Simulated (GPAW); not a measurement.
Polymorphs of SiC told apart by optics

Method, alike for all: GPAW, PBE, RPA, without spin-orbit coupling, line width 0.15 eV (Lorentzian).

Structure 1:

It takes space group F-43m (No. 216, cubic). Conventional cell: a = 4.358 Å, b = 4.358 Å, c = 4.358 Å, α = 90.00°, β = 90.00°, γ = 90.00°. Around Si on site a lie 4 C at 1.89 Å. Around C on site c lie 4 Si at 1.89 Å.

Structure 2:

The structure is hexagonal, space group P6_3mc (No. 186). Conventional cell: a = 3.076 Å, b = 3.076 Å, c = 5.048 Å, α = 90.00°, β = 90.00°, γ = 120.00°. Si on site b is surrounded by 4 C at 1.87 to 1.94 Å. C on site b has 4 Si at 1.87 to 1.94 Å as nearest neighbours.

Spectrum A:

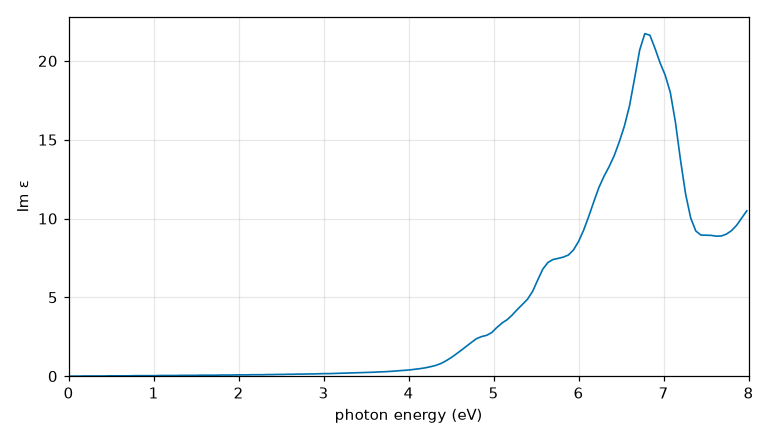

Spectrum B:

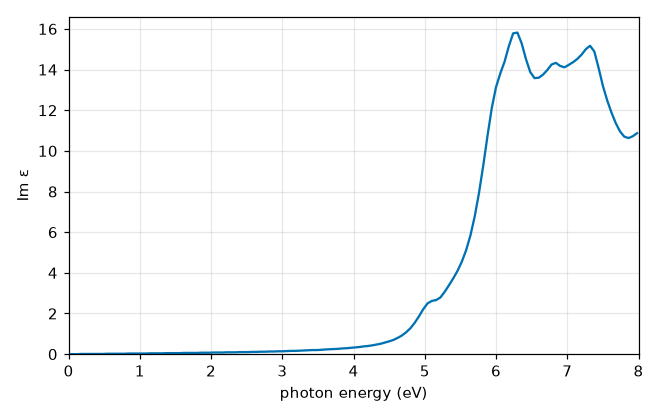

**Question.** Which spectrum belongs to which structure?

**Answer.** A is structure 1 (F-43m, 10.3 Å³ an atom): ε∞ = 6.72 along the first axis, strongest peak along the first axis at 6.80 eV. B is structure 2 (P6_3mc, 10.3 Å³ an atom): ε∞ = 6.61 along the first axis, strongest peak along the first axis at 6.27 eV.

Wall times in the study that this comes from, which may hold more runs than are used here (GPAW, PBE, SiC, cutoff 500 eV), on shared hosts:

| run | atoms | k-mesh | local-field cutoff | hardware | runs | wall time |
| --- | --- | --- | --- | --- | --- | --- |
| dielectric function | 2 | 14×14×14 | 50 eV | 1 thread of AMD EPYC 9R14 (Zen 4) | 1 | 2.6 s |
| SCF | 2 | 9×9×9 | – | 1 thread of AMD EPYC 9R14 (Zen 4) | 5 | 4 to 5.9 s each |
| states at fixed density | 2 | 14×14×14 | – | 1 thread of AMD EPYC 9R14 (Zen 4) | 5 | 18 to 28 s each |
| SCF | 4 | 9×9×5 | – | 1 thread of AMD EPYC 9R14 (Zen 4) | 1 | 6.4 s |
| states at fixed density | 4 | 12×12×6 | – | 1 thread of AMD EPYC 9R14 (Zen 4) | 1 | 34 s |
| dielectric function | 4 | 12×12×6 | 50 eV | 1 thread of AMD EPYC 9R14 (Zen 4) | 1 | 4.9 s |
| SCF | 2 | 9×9×9 | – | 1 thread of Intel Xeon Platinum 8559C (Emerald Rapids) | 1 | 3.5 s |
| states at fixed density | 2 | 14×14×14 | – | 1 thread of Intel Xeon Platinum 8559C (Emerald Rapids) | 1 | 11 s |

Each time is that of one step. Some steps read the files of earlier runs, which need not all be listed here.
